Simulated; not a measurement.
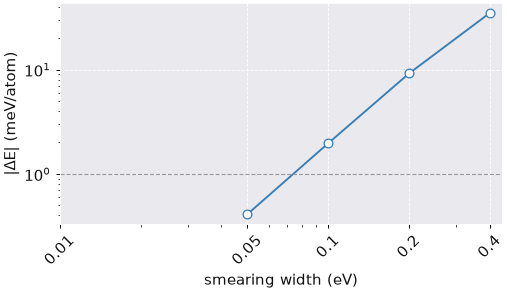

Scan of the smearing width.
The run: Co3W (Pm-3m, 4 atoms in the cell), by DFT PBEsol, scalar-relativistic, plane waves, PAW; cutoff 420 eV, 6×6×6 k-mesh, collinear spins, Gaussian smearing.
ΔE is the free energy less its value at the smallest setting, 0.01 eV.
Dashed lines or grey bands mark the tolerance: 1 meV/atom.
On logarithmic panels, open markers lie below the reference value and filled ones above.

> From which setting is the free energy converged to 1 meV/atom?

The free energy is within 1 meV/atom of the smallest setting's value from 0.05 eV down. It is off by 35 meV/atom at 0.4 eV, 9.2 meV/atom at 0.2 eV and 2 meV/atom at 0.1 eV (always below it). The free energy falls with the width because it holds the −TS term of the fractional occupations.

Run times: 5 timed runs behind this (PBEsol single point; inputs of 4 atoms) needed 12 to 26 s of wall time each (median 13 s), on one thread of Intel Xeon Platinum 8259CL (Skylake/Cascade Lake). The hosts were shared with other jobs. The program was a development build.
